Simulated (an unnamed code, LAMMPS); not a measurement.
## Site preference of a vacancy of O in Al2O3 with crystalline order left by the classical run (115 atoms)

Aim: make a vacancy of O at several sites of Al2O3 with crystalline order left by the classical run (115 atoms), relax each, and compare their energies.

Calculated with the unnamed code; Kohn-Sham DFT, PBE, PAW (set soft_2), plane waves.

## (1) Set-up

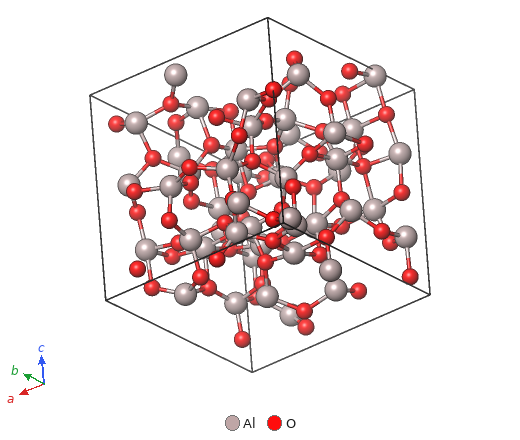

The starting structure, seen from a free direction (aluminium light grey, oxygen red). Bonds to atoms that aren't drawn are left out. Some periodic images of atoms are drawn too.

The cell holds 115 atoms: 46 Al and 69 O. Cell: a = 10.628 Å, b = 10.628 Å, c = 10.628 Å, α = 90.0°, β = 90.0°, γ = 90.0°. 115 atoms (46 Al, 69 O) placed at random at 3 g/cm³, melted at 5000 K for 10 ps at fixed volume with the Morse and Coulomb pair potential with partial charges (Pedone, Malavasi, Menziani, Cormack and Segre, J. Phys. Chem. B 110, 11780 (2006)). Quenched from 5000 K to 300 K at 25 K/ps and fixed volume, held 10 ps at zero pressure.

Limits known from the start: The quench rate of 25 K/ps far exceeds what a furnace or splat quench reaches, so expect more defects and frozen-in strain than in a real sample. The starting topology of bonds comes from the classical model, and needn't be the one that DFT or experiment would give. Only the Γ point is sampled, in a cell whose shortest periodic width is 11 Å.

## (2) Single point at the start

A single point comes first, to see the forces before anything moves.

Contents of input.yaml:

```yaml
crystal:
  lattice:
    - [10.62827, 0.0, 0.0]
    - [0.0, 10.62827, 0.0]
    - [0.0, 0.0, 10.62827]
  atoms:
    - { symbol: Al, position: [0.65095, 0.31894, 0.37725] }
    - { symbol: Al, position: [0.19378, 0.2098, 0.80344] }
    - { symbol: Al, position: [0.66693, 0.90955, 0.46098] }
    - { symbol: Al, position: [0.43054, 0.77707, 0.19266] }
    - { symbol: Al, position: [0.33999, 0.73459, 0.68952] }
    - { symbol: Al, position: [0.1603, 0.70522, 0.15136] }
    - { symbol: Al, position: [0.9911, 0.69538, 0.34966] }
    - { symbol: Al, position: [0.34328, 0.49434, 0.15947] }
    - { symbol: Al, position: [0.01273, 0.93358, 0.04945] }
    - { symbol: Al, position: [0.83348, 0.36, 0.60946] }
    - { symbol: Al, position: [0.55988, 0.27033, 0.69148] }
    - { symbol: Al, position: [0.02125, 0.24244, 0.9884] }
    - { symbol: Al, position: [0.93218, 0.4903, 0.84911] }
    - { symbol: Al, position: [0.25777, 0.62125, 0.44956] }
    - { symbol: Al, position: [0.49648, 0.13535, 0.47144] }
    - { symbol: Al, position: [0.1866, 0.10489, 0.44823] }
    - { symbol: Al, position: [0.33062, 0.23329, 0.06721] }
    - { symbol: Al, position: [0.1819, 0.94637, 0.68683] }
    - { symbol: Al, position: [0.36177, 0.46174, 0.82861] }
    - { symbol: Al, position: [0.83537, 0.13963, 0.45206] }
    - { symbol: Al, position: [0.0102, 0.5746, 0.59096] }
    - { symbol: Al, position: [0.68735, 0.65222, 0.94343] }
    - { symbol: Al, position: [0.37588, 0.87964, 0.44617] }
    - { symbol: Al, position: [0.52167, 0.55544, 0.32965] }
    - { symbol: Al, position: [0.82427, 0.20269, 0.83352] }
    - { symbol: Al, position: [0.84229, 0.89196, 0.84244] }
    - { symbol: Al, position: [0.5887, 0.38889, 0.07811] }
    - { symbol: Al, position: [0.0726, 0.71918, 0.84755] }
    - { symbol: Al, position: [0.34326, 0.32038, 0.3634] }
    - { symbol: Al, position: [0.16264, 0.37616, 0.58985] }
    - { symbol: Al, position: [0.65218, 0.44481, 0.79707] }
    - { symbol: Al, position: [0.70146, 0.75333, 0.26906] }
    - { symbol: Al, position: [0.16043, 0.48313, 0.01078] }
    - { symbol: Al, position: [0.58708, 0.14801, 0.95391] }
    - { symbol: Al, position: [0.86311, 0.60933, 0.11535] }
    - { symbol: Al, position: [0.73743, 0.67746, 0.6366] }
    - { symbol: Al, position: [0.08273, 0.40584, 0.29964] }
    - { symbol: Al, position: [0.9256, 0.86841, 0.57939] }
    - { symbol: Al, position: [0.01213, 0.12389, 0.2426] }
    - { symbol: Al, position: [0.25387, 0.9781, 0.20037] }
    - { symbol: Al, position: [0.82692, 0.49809, 0.36557] }
    - { symbol: Al, position: [0.83571, 0.29323, 0.17179] }
    - { symbol: Al, position: [0.76024, 0.00565, 0.18718] }
    - { symbol: Al, position: [0.42156, 0.02404, 0.75468] }
    - { symbol: Al, position: [0.99982, 0.13651, 0.63947] }
    - { symbol: Al, position: [0.59093, 0.91326, 0.97395] }
    - { symbol: O, position: [0.83531, 0.80129, 0.6994] }
    - { symbol: O, position: [0.50142, 0.83719, 0.07046] }
    - { symbol: O, position: [0.01646, 0.28603, 0.21562] }
    - { symbol: O, position: [0.01695, 0.18891, 0.81833] }
    - { symbol: O, position: [0.02968, 0.09227, 0.06677] }
    - { symbol: O, position: [0.26363, 0.05995, 0.79892] }
    - { symbol: O, position: [0.16052, 0.70359, 0.33977] }
    - { symbol: O, position: [0.5194, 0.02869, 0.87743] }
    - { symbol: O, position: [0.17448, 0.54815, 0.55996] }
    - { symbol: O, position: [0.48846, 0.3836, 0.77248] }
    - { symbol: O, position: [0.986, 0.84437, 0.9088] }
    - { symbol: O, position: [0.85091, 0.2471, 0.01761] }
    - { symbol: O, position: [0.53986, 0.71182, 0.30453] }
    - { symbol: O, position: [0.82449, 0.67727, 0.3269] }
    - { symbol: O, position: [0.85213, 0.59706, 0.95204] }
    - { symbol: O, position: [0.84748, 0.12807, 0.26365] }
    - { symbol: O, position: [0.35263, 0.88467, 0.28836] }
    - { symbol: O, position: [0.51536, 0.96367, 0.4772] }
    - { symbol: O, position: [0.99357, 0.51311, 0.38234] }
    - { symbol: O, position: [0.16716, 0.18664, 0.62316] }
    - { symbol: O, position: [0.23073, 0.37009, 0.7532] }
    - { symbol: O, position: [0.14206, 0.64698, 0.97566] }
    - { symbol: O, position: [0.65161, 0.04905, 0.0721] }
    - { symbol: O, position: [0.82872, 0.95936, 0.48013] }
    - { symbol: O, position: [0.8175, 0.04156, 0.86216] }
    - { symbol: O, position: [0.66581, 0.36529, 0.6248] }
    - { symbol: O, position: [0.14974, 0.05683, 0.29131] }
    - { symbol: O, position: [0.66004, 0.2273, 0.82752] }
    - { symbol: O, position: [0.83358, 0.38694, 0.78953] }
    - { symbol: O, position: [0.3432, 0.14431, 0.41299] }
    - { symbol: O, position: [0.02754, 0.4121, 0.95506] }
    - { symbol: O, position: [0.32466, 0.08123, 0.11277] }
    [... 31 atom lines left out ...]
    - { symbol: O, position: [0.23382, 0.96124, 0.52655] }
    - { symbol: O, position: [0.36164, 0.60181, 0.77094] }
    - { symbol: O, position: [0.01308, 0.59722, 0.75202] }
    - { symbol: O, position: [0.84724, 0.18846, 0.63017] }
    - { symbol: O, position: [0.01643, 0.9766, 0.66354] }
    - { symbol: O, position: [0.99286, 0.73596, 0.51838] }
kpoints:
  mp_grid: { grid: [1, 1, 1] }
hamiltonian:
  xc: pbe
scf:
  occupations: { method: gaussian, width: 0.05 }
output:
  forces: true
```

Command:

```
> dft run input.yaml --threads 4 --pin off --max-ram 8192MiB --backend cpu --events-out ev --progress --plain --runs-dir out
```

Numbers of over 12 decimals in the logs are rounded to 6 here.

Output:

```text
Engine: dft, x86_64-unknown-linux-gnu
Pseudopotentials: kind: paw
Pseudopotential: Al, paw, valence charge 3, recommended cutoff 420 eV (normal), Al.paw
Pseudopotential: O, paw, valence charge 6, recommended cutoff 420 eV (normal), O.paw
Functional definition: PBE
  parameter kappa = 0.804
  parameter beta = 0.066725
  exchange = pbe_x(kappa = kappa, mu = beta*pi^2/3)
  correlation = pbe_c(beta = beta)
Crystal: 115 atoms, lattice volume = 1200.571 Å³
Basis set: ecut = 420 eV, 23583 PW (Γ), exchange–correlation on 144×144×144 points (8 copies of the dense FFT grid, shifted against one another)
Bands: 391, of which v1, the nominal top of the filled ones, is band 276 counted from 1 (275 counted from 0)
Symmetry: 1 space group operations
Space group: P1 (ITA 1), of the structure as read, at distance tolerance 1.1e-4 Å
k-points: 1
Non-local potential: Al, projectors of the file, l = 0: 2, l = 1: 2, l = 2: 1
Non-local potential: O, projectors of the file, l = 0: 2, l = 1: 2, l = 2: 1
PAW form: soft (Blöchl's): semilocal exchange-correlation on the pseudo side does not see the compensation charge
PAW one-centre angular grid: Al, 110 points (default); XC on 64 Gauss nodes
PAW one-centre angular grid: O, 110 points (default); XC on 64 Gauss nodes
Initial density: superposition of atomic densities (neutral atoms: chi_scale 0, normalization atom), corrected by the library's trained network
Initial wavefunctions: pseudopotential atomic-orbital guess
Functional: x = pbe(κ = 0.804, μ = 0.219515), c = pbe(β = 0.066725)
SCF iter   1: F=—  HF=-64027.585344 eV  |F-HF|=—  |Δ(HF+E_count)|=         —  Δρ=2.50e-3  dr2=1.23e-1  ethr=1.77e-3  ⟨swp⟩=6.0  Hψ=1758  notcnv=0  defer=65
preconditioner: auto → Resta (q_TF=auto, 2.397 Å⁻¹)  ε∞=3.4  [insulator: Δε(μ)=3.685 eV  Ē_g=16.223 eV  σ=0.050 eV  W_gap=1.00  n_scr=256 (ndim 8)  ℏωp=25.2 eV  f_vac=0.049  D(μ)=0.00/eV (n_scr^D=0)  ε∞_Penn≈3.4]
SCF iter   2: F=—  HF=-64027.562920 eV  |F-HF|=—  |Δ(HF+E_count)|=   2.24e-2  Δρ=1.34e-3  dr2=2.90e-2  ethr=2.23e-5  ⟨swp⟩=2.0  Hψ=729  notcnv=0  defer=105
SCF iter   3: F=—  HF=-64027.564199 eV  |F-HF|=—  |Δ(HF+E_count)|=   1.28e-3  Δρ=6.00e-4  dr2=7.18e-3  ethr=5.25e-6  ⟨swp⟩=2.0  Hψ=494  notcnv=0  defer=34
automatic band count: iteration 3 solves 320 bands in place of 391: the levels show a gap, and the empty bands left out lie too high to hold charge; the band table lists the bands solved (type scf.n_extra_bands for more)
SCF iter   4: F=—  HF=-64027.564009 eV  |F-HF|=—  |Δ(HF+E_count)|=   1.90e-4  Δρ=1.80e-4  dr2=4.38e-4  ethr=1.30e-6  ⟨swp⟩=2.0  Hψ=494  notcnv=0  defer=34
SCF iter   5: F=—  HF=-64027.564182 eV  |F-HF|=—  |Δ(HF+E_count)|=   1.74e-4  Δρ=1.08e-4  dr2=1.13e-4  ethr=7.93e-8  ⟨swp⟩=2.0  Hψ=539  notcnv=0  defer=34
SCF iter   6: F=—  HF=-64027.564175 eV  |F-HF|=—  |Δ(HF+E_count)|=   7.83e-6  Δρ=3.02e-5  dr2=1.17e-5  ethr=2.05e-8  ⟨swp⟩=2.0  Hψ=538  notcnv=0  defer=34
SCF iter   7: F=—  HF=-64027.565879 eV  |F-HF|=—  |Δ(HF+E_count)|=   1.70e-3  Δρ=1.73e-5  dr2=2.62e-6  ethr=2.13e-9  ⟨swp⟩=2.0  Hψ=596  notcnv=0  defer=38
SCF iter   8: F=—  HF=-64027.565882 eV  |F-HF|=—  |Δ(HF+E_count)|=   2.29e-6  Δρ=9.25e-6  dr2=8.23e-7  ethr=4.74e-10  ⟨swp⟩=2.0  Hψ=558  notcnv=0  defer=38
SCF iter   9: F=—  HF=-64027.565882 eV  |F-HF|=—  |Δ(HF+E_count)|=   1.28e-7  Δρ=4.25e-6  dr2=1.51e-7  ethr=1.49e-10  ⟨swp⟩=2.0  Hψ=558  notcnv=0  defer=38
SCF iter  10: F=-64027.565882 eV  HF=-64027.565882 eV  |F-HF|=1.06e-8  |Δ(HF+E_count)|=   6.01e-9  Δρ=1.14e-6  dr2=1.11e-8  ethr=1.81e-11  ⟨swp⟩=4.0  Hψ=1061  notcnv=0
SCF 1 converged in 10 iterations: F = -64027.565882 eV  dr2 = 1.11e-8
  greatest PAW one-centre occupation: 0.867 electrons in one spin orbital (limit 2), on the O atom at site 53 (counted from 0), in its partial waves of l = 0
SCF converged after 10 iterations
Free energy (F): -64027.565882 eV
Harris-Foulkes:  -64027.565882 eV  (|F-HF|=1.06e-8)
Internal energy: -64027.565882 eV  (E = F + TS)
E sigma→0 (E₀):  -64027.565882 eV
Fermi energy:    7.799365 eV
--- Per-component energies (eV) ---
  E_band       = -670.288227
  E_kinetic    = 13598.043965
  E_local      = -30228.261196  (includes V_loc(G=0)·N_el)
  E_nonlocal   = 3782.001037
  E_hartree    = 11436.353803
  E_xc         = -7035.314832
  E_vxc        = -7981.089325  (∫ρ·V_xc dr)
  E_paw        = -32480.287748  (= ΣΔE_a)
  E_vpaw       = -2713.862817  (= ΣTr[D̂ρ^β])
  E_aug_tail   = 0.175259  (compensation charges beyond the density's cutoff)
  E_ewald      = -23100.276169
  E_smearing   = -0.000000  (= −TS)
  E_closure    = 0.000000  (closes the sum)
  Σ components = -64027.565882   (vs F -64027.565882, Δ=0.00e0)
--- Forces (eV/Å), atoms counted from 1 ---
  atom   1  Al     0.19963565     0.04517964    -0.05802871
  atom   2  Al    -0.78294280     0.76119969    -0.93110820
  atom   3  Al     0.88838308     0.23663377     0.90733842
  atom   4  Al     0.52581636    -0.83193856     0.38798359
  atom   5  Al     0.15105493     0.64983221     1.12272416
  atom   6  Al    -0.52096524    -1.00726942     0.15356658
  atom   7  Al     0.97563427    -1.24150439    -0.47300212
  atom   8  Al     0.13432449    -0.18532825     0.54700917
  atom   9  Al     0.10004480    -1.07423882     0.19612095
  atom  10  Al     0.73992837     1.28678766    -0.91549110
  atom  11  Al     0.50402925    -1.66744560     0.09402899
  atom  12  Al     1.02018665    -0.99216434    -0.08750552
  atom  13  Al     0.90926159     2.00792202     1.67889183
  atom  14  Al    -0.10420327     1.50114622    -2.40411553
[...]
atom 114  O      0.81539750    -1.01506460     0.69978637
  atom 115  O      0.59590231    -0.61784012    -0.94403224
  max |Σ_I F_I| component: 1.21e-4 eV/Å
```

The job ended after 24 s (4 threads of Intel Xeon Platinum 8223CL at 3.00GHz (Skylake/Cascade Lake), shared host; peak memory 1.6 GiB; 45 s of CPU time).

In the SCF lines HF is the Harris–Foulkes energy and dr2 the Hartree energy of the density residual, in eV; the loop may stop once dr2 is under the threshold and the program's other checks hold. Hψ counts applications of the Hamiltonian.

The r.m.s. force at the start is 0.96 eV/Å.

## (3) Relaxation

The atoms are relaxed in the fixed cell, aiming at the force tolerance of the input.

Contents of input.yaml:

```yaml
crystal:
  lattice:
    - [10.62827, 0.0, 0.0]
    - [0.0, 10.62827, 0.0]
    - [0.0, 0.0, 10.62827]
  atoms:
    [... the 115 atom lines of step 2 ...]
kpoints:
  mp_grid: { grid: [1, 1, 1] }
hamiltonian:
  xc: pbe
scf:
  occupations: { method: gaussian, width: 0.05 }
output:
  forces: true
relax:
  f_tol: 0.05
  max_steps: 120
```

Output:

```text
[...]
Crystal: 115 atoms, lattice volume = 1200.571 Å³
Basis set: ecut = 420 eV, 23583 PW (Γ), exchange–correlation on 144×144×144 points (8 copies of the dense FFT grid, shifted against one another)
Bands: 391, of which v1, the nominal top of the filled ones, is band 276 counted from 1 (275 counted from 0)
Symmetry: 1 space group operations
[...]
k-points: 1
[...]
SCF iter   1: F=—  HF=-64027.585341 eV  |F-HF|=—  |Δ(HF+E_count)|=         —  Δρ=2.50e-3  dr2=1.23e-1  ethr=1.77e-3  ⟨swp⟩=6.0  Hψ=1758  notcnv=0  defer=65
[...]
SCF iter   6: F=-64027.565877 eV  HF=-64027.565870 eV  |F-HF|=6.73e-6  |Δ(HF+E_count)|=   4.15e-6  Δρ=2.94e-5  dr2=1.14e-5  ethr=1.13e-8  ⟨swp⟩=2.0  Hψ=1209  notcnv=0
SCF 1 converged in 6 iterations: F = -64027.565877 eV  dr2 = 1.14e-5
[...]
relax step   1: F+E_penalty+E_count = -64027.56587717 eV  Δ(F+E_penalty+E_count) = +0.000e0 eV  max|allowed force component| = 2.739e0 eV/Å  Δτ_max = 0.0000 Å  (6 SCF iters, dr2 threshold 6.25e-5 eV, accepted)
[...]
relax step   2: F+E_penalty+E_count = -64031.33745088 eV  Δ(F+E_penalty+E_count) = -3.772e0 eV  max|allowed force component| = 1.711e0 eV/Å  Δτ_max = 0.1213 Å  (6 SCF iters, dr2 threshold 1.00e-4 eV, accepted)
[...]
relax step   3: F+E_penalty+E_count = -64034.23056784 eV  Δ(F+E_penalty+E_count) = -2.893e0 eV  max|allowed force component| = 2.561e-1 eV/Å  Δτ_max = 0.2000 Å  (6 SCF iters, dr2 threshold 1.00e-4 eV, accepted)
relax step   4: F+E_penalty+E_count = -64034.41978673 eV  Δ(F+E_penalty+E_count) = -1.892e-1 eV  max|allowed force component| = 2.347e-1 eV/Å  Δτ_max = 0.2000 Å  (7 SCF iters, dr2 threshold 4.10e-6 eV, accepted)
relax step   5: F+E_penalty+E_count = -64034.55440081 eV  Δ(F+E_penalty+E_count) = -1.346e-1 eV  max|allowed force component| = 3.164e-1 eV/Å  Δτ_max = 0.2000 Å  (7 SCF iters, dr2 threshold 3.44e-6 eV, accepted)
relax step   6: F+E_penalty+E_count = -64034.60496392 eV  Δ(F+E_penalty+E_count) = -5.056e-2 eV  max|allowed force component| = 2.098e-1 eV/Å  Δτ_max = 0.0750 Å  (5 SCF iters, dr2 threshold 8.41e-5 eV, accepted)
relax step   7: F+E_penalty+E_count = -64034.66126243 eV  Δ(F+E_penalty+E_count) = -5.630e-2 eV  max|allowed force component| = 9.279e-2 eV/Å  Δτ_max = 0.1564 Å  (7 SCF iters, dr2 threshold 1.94e-5 eV, accepted)
[...]
relax step   8: F+E_penalty+E_count = -64034.66837724 eV  Δ(F+E_penalty+E_count) = -7.115e-3 eV  max|allowed force component| = 1.124e-2 eV/Å  Δτ_max = 0.0194 Å  (8 SCF iters, accepted)
SCF converged after 8 iterations
Free energy (F): -64034.668377 eV
[...]
Internal energy: -64034.668377 eV  (E = F + TS)
E sigma→0 (E₀):  -64034.668377 eV
Fermi energy:    7.717940 eV
[...]
--- Forces (eV/Å), atoms counted from 1 ---
  atom   1  Al     0.00175701    -0.00304402     0.00488085
  atom   2  Al     0.00124394     0.00459716    -0.00209019
  atom   3  Al    -0.00378446    -0.00123263    -0.00064705
  atom   4  Al    -0.00314520    -0.00044867     0.00519154
  atom   5  Al    -0.00022280     0.00012602    -0.00301031
  atom   6  Al     0.00204368     0.00295164     0.00515803
  atom   7  Al     0.00358192     0.00203084     0.00329886
  atom   8  Al    -0.00086802     0.00171697     0.00968218
  atom   9  Al    -0.00240202    -0.00134764    -0.00286220
  atom  10  Al    -0.00042900    -0.00194859    -0.00125286
  atom  11  Al    -0.00642118    -0.00866473    -0.00003251
  atom  12  Al     0.00320962    -0.00251704     0.00213647
  atom  13  Al     0.00628677     0.00139985    -0.00504826
  atom  14  Al    -0.00424400     0.00674421     0.00276362
[...]
atom 114  O      0.00057569     0.00321300    -0.00027145
  atom 115  O     -0.00132743    -0.00164041    -0.00092838
  max |Σ_I F_I| component: 6.37e-5 eV/Å
--- Relaxed structure (8 steps of the walk, 8 accepted, 0 SCFs on fresh bases) ---
  F+E_penalty+E_count = -64034.66837724 eV   max|allowed force component| = 1.124e-2 eV/Å
  atoms:
    - { symbol: Al, position: [0.655880, 0.320231, 0.374816] }
    - { symbol: Al, position: [0.196265, 0.218065, 0.793031] }
    - { symbol: Al, position: [0.659445, 0.909226, 0.463647] }
    - { symbol: Al, position: [0.426048, 0.767892, 0.200127] }
[...]
- { symbol: O, position: [0.994373, 0.748606, 0.511916] }
```

Run time: 71 s. Hardware: 4 threads; peak memory 1.6 GiB.

The relaxation converged after 8 steps, 7.10 eV below its start, with a largest force component of 0.011 eV/Å.

[end of part 1 of 3]

[Logs are printed without paths, hosts, clocks, repeated set-up lines and the standing remarks that a program may print on its own settings, such as how far it seeks lower states.]

[Hosts, paths, dates, database ids (printed as entryN), source tags and the programs' standing remarks are cut or masked in the printed files.]
